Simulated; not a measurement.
Single-point calculation, with input and output: NiSe

System: NiSe (P6₃/mmc, 4 atoms in the cell).
Method: DFT, PBEsol, plane waves, PAW, no spin polarisation.

The structure derives from an entry of the Crystallography Open Database.

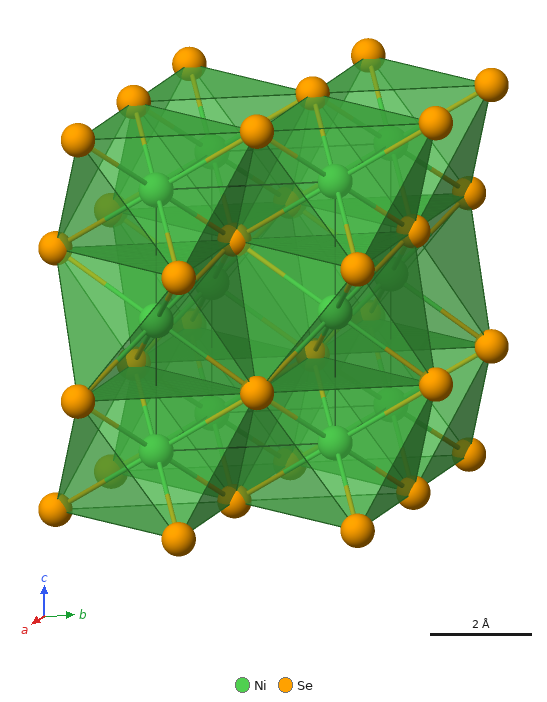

Fig. 1: The input geometry (polyhedral view of the cell of the calculation, seen slightly off an axis; polyhedra are completed across the faces of the cell).

The input
```yaml
crystal:
  lattice:
    - [3.661301162159, 0.0, 0.0]
    - [-1.83065058108, 3.170779817335, 0.0]
    - [0.0, 0.0, 5.356200947]
  atoms:
    - { symbol: Ni, position: [0.0, 0.0, 0.0] }
    - { symbol: Ni, position: [0.0, 0.0, 0.5] }
    - { symbol: Se, position: [0.3333333333333, 0.6666666666667, 0.25] }
    - { symbol: Se, position: [0.6666666666667, 0.3333333333333, 0.75] }
basis:
  ecutwfc: 420
  ecutrho_ratio: 4
kpoints:
  mp_grid: { grid: [10, 10, 6], shift: [0.5, 0.5, 0.5] }
hamiltonian:
  xc: pbesol
scf:
  occupations: { method: gaussian, width: 0.05 }
  mixing: { preconditioner: resta }
output:
  forces: true
  stress: true
```

Hardware: 4 threads of Intel Xeon (Granite Rapids), 32 GiB of memory available, shared host.

Command:
```bash
dft run input.yaml --threads 4 --pin off --max-ram 9216MiB --backend cpu --events-out ev --progress --plain --runs-dir out
```

Output
```
Warning: crystal.symmetry: narrowed to the stabiliser of the k-point mesh — unitary ops 24 → 8; excluded 16 operations that carry a point of the 10×10×6 mesh (shift [0.5, 0.5, 0.5]) off the mesh (the run samples exactly the mesh kpoints.mp_grid names, as under crystal.symmetry.detect: false, and its converged state has the mesh's symmetry, not the crystal's; ε∞, the Born charges and the force constants of a linear response (`dielectric:` by the response, `phonons.method: dfpt`) are averaged over those of the crystal's operations that the state keeps within a tolerance, where `mesh_tensors`, `unaveraged_element` or `gamma_mean_max_change_ev_ang2` stands beside them; a row that `dielectric.field_direction` solves alone is averaged likewise, with nothing beside; a Γ-centred mesh of equal divisions is mapped onto itself by every operation and keeps the whole group, as does a half-shifted one under kpoints.further_shifts: images)
Engine: dft, x86_64-unknown-linux-gnu
Pseudopotentials: kind: paw
Pseudopotential: Ni, paw, valence charge 18, recommended cutoff 420 eV (normal), Ni.paw
Pseudopotential: Se, paw, valence charge 16, recommended cutoff 420 eV (normal), Se.paw
Functional definition: PBEsol
  exchange = pbesol_x
  correlation = pbesol_c
Crystal: 4 atoms, lattice volume = 62.181 Å³
Basis set: ecut = 420 eV, 1193 PW (Γ), exchange–correlation on 50×50×72 points (8 copies of the dense FFT grid, shifted against one another)
Bands: 39, of which v1, the nominal top of the filled ones, is band 34 counted from 1 (33 counted from 0)
Symmetry: 8 space group operations
k-points: 90 of 600
Non-local potential: Ni, projectors of the file, l = 0: 3, l = 1: 2, l = 2: 3, l = 3: 1
Non-local potential: Se, projectors of the file, l = 0: 2, l = 1: 2, l = 2: 3, l = 3: 1
PAW form: soft (Blöchl's): semilocal exchange-correlation on the pseudo side does not see the compensation charge
PAW frozen core: Ni, regenerated for the run's functional, and the local potential with it (the file was generated under x = pbe(κ = 0.804, μ = 0.2195149727645171), c = pbe(β = 0.06672455060314922))
PAW frozen core: Se, regenerated for the run's functional, and the local potential with it (the file was generated under x = pbe(κ = 0.804, μ = 0.2195149727645171), c = pbe(β = 0.06672455060314922))
PAW one-centre angular grid: Ni, 590 points (default); XC on 64 Gauss nodes
PAW one-centre angular grid: Se, 590 points (default); XC on 64 Gauss nodes
Initial density: superposition of atomic densities (neutral atoms: chi_scale 0, normalization atom), corrected by the library's trained network
Initial wavefunctions: pseudopotential atomic-orbital guess
Functional: x = pbesol(κ = 0.804, μ = 0.12345679012345678), c = pbesol(β = 0.046)
SCF iter   1: F=—  HF=-22459.432343 eV  |F-HF|=—  |Δ(HF+E_count)|=         —  Δρ=1.42e-2  dr2=6.75e-2  ethr=1.77e-3  ⟨swp⟩=5.9  Hψ=11910  notcnv=0
preconditioner: resta → none: no Penn estimate of ε∞ (the spectrum reads as a metal's), so the residual is mixed unfiltered; type scf.mixing.eps_inf to filter at a value of your own  [metal: Δε(μ)=0.013 eV  Ē_g=7.538 eV  σ=0.050 eV  W_gap=0.14  ℏωp=26.6 eV]
SCF iter   2: F=—  HF=-22459.487151 eV  |F-HF|=—  |Δ(HF+E_count)|=   5.48e-2  Δρ=3.31e-2  dr2=5.25e-1  ethr=9.92e-5  ⟨swp⟩=3.0  Hψ=7876  notcnv=0  defer=59
SCF iter   3: F=—  HF=-22459.422340 eV  |F-HF|=—  |Δ(HF+E_count)|=   6.48e-2  Δρ=4.69e-3  dr2=8.87e-3  ethr=9.92e-5  ⟨swp⟩=3.0  Hψ=6987  notcnv=0  defer=59
SCF iter   4: F=—  HF=-22459.421498 eV  |F-HF|=—  |Δ(HF+E_count)|=   8.42e-4  Δρ=1.06e-3  dr2=3.63e-4  ethr=1.30e-5  ⟨swp⟩=1.0  Hψ=4231  notcnv=0  defer=59
SCF iter   5: F=—  HF=-22459.421506 eV  |F-HF|=—  |Δ(HF+E_count)|=   7.56e-6  Δρ=2.05e-4  dr2=1.84e-5  ethr=5.34e-7  ⟨swp⟩=1.4  Hψ=3542  notcnv=0  defer=59
SCF iter   6: F=—  HF=-22459.421470 eV  |F-HF|=—  |Δ(HF+E_count)|=   3.56e-5  Δρ=1.10e-5  dr2=4.87e-8  ethr=1.47e-10  ⟨swp⟩=4.2  Hψ=17107  notcnv=0
SCF iter   7: F=-22459.421470 eV  HF=-22459.421470 eV  |F-HF|=4.33e-9  |Δ(HF+E_count)|=   3.64e-9  Δρ=3.18e-6  dr2=4.21e-9  ethr=7.16e-11  ⟨swp⟩=2.9  Hψ=11091  notcnv=0
SCF 1 converged in 7 iterations: F = -22459.421470 eV  dr2 = 4.21e-9
  greatest PAW one-centre occupation: 1.001 electrons in one spin orbital (limit 2), on the Ni atom at site 1 (counted from 0), in its partial waves of l = 1
```

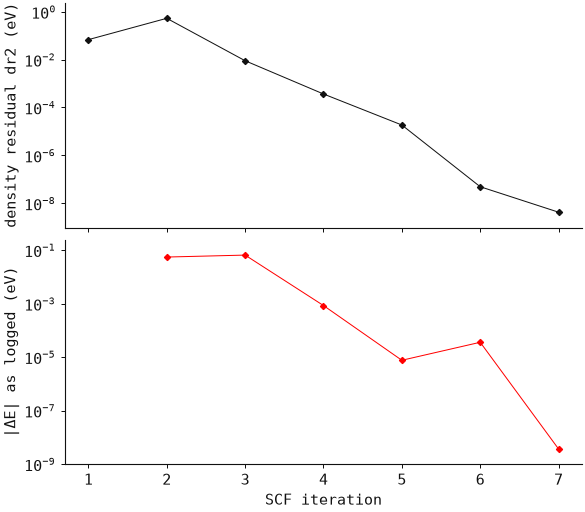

Fig. 2: Convergence of the self-consistent field: density residual dr2 and size of the energy change against the SCF iteration. The residual comes down, with one marked jump up, by a factor of about 8, at step 2.

```
SCF converged after 7 iterations
Free energy (F): -22459.421470 eV
Harris-Foulkes:  -22459.421470 eV  (|F-HF|=4.33e-9)
Internal energy: -22459.417139 eV  (E = F + TS)
E sigma→0 (E₀):  -22459.419305 eV
Entropy (-TS):   -0.004331 eV (-1.083 meV/atom)
Fermi energy:    13.891506 eV
--- Per-component energies (eV) ---
  E_band       = -1332.426181
  E_kinetic    = 803.827780
  E_local      = -12143.124608  (includes V_loc(G=0)·N_el)
  E_nonlocal   = 105.674655
  E_hartree    = 5475.686655
  E_xc         = -373.909870
  E_vxc        = -412.727397  (∫ρ·V_xc dr)
  E_paw        = -6939.894626  (= ΣΔE_a)
  E_vpaw       = -637.456691  (= ΣTr[D̂ρ^β])
  E_aug_tail   = -0.000187  (compensation charges beyond the density's cutoff)
  E_ewald      = -9390.088416
  E_core_change = 2.411479  (= ΣΔE_core)
  E_smearing   = -0.004331  (= −TS)
  E_closure    = -0.000000  (closes the sum)
  Σ components = -22459.421470   (vs F -22459.421470, Δ=0.00e0)
--- Forces (eV/Å), atoms counted from 1 ---
  atom   1  Ni    -0.00000000     0.00000000     0.00000000
  atom   2  Ni    -0.00000000     0.00000000     0.00000000
  atom   3  Se     0.00744860    -0.00430045     0.00000000
  atom   4  Se    -0.00744860     0.00430045     0.00000000
  max |Σ_I F_I| component: 6.31e-30 eV/Å
--- Stress (GPa, compression-positive) ---
       -5.156523      -0.084487       0.000000
       -0.084487      -5.254081       0.000000
        0.000000       0.000000      -8.982372
  P = ⅓ Tr σ = -6.4643 GPa (-64.643 kbar)
```

Summary

| quantity | value |
| --- | --- |
| outcome | converged |
| space group (tolerance 0.01 Å) | P6₃/mmc (194) |
| electrons treated | 68 |
| free energy | −22459.4215 eV |
| Fermi energy | 13.892 eV |
| pressure | −6.46 GPa |
| largest force (length of the vector) | 0.009 eV/Å |
| wall time | 1.6 s (CPU time 5.6 s) |
| peak memory | 0.53 GiB |

Remarks

Settings chosen away from the usual ones: kpoints.mp_grid.shift = [0.5, 0.5, 0.5], scf.mixing.preconditioner = "resta". Warnings of the run: the k-point mesh lowers the symmetry that the run can use. The run has no spin polarisation, so a magnetic state may lie lower. The cell is under a tension of 6.5 GPa at this level, so it is not at its equilibrium volume.
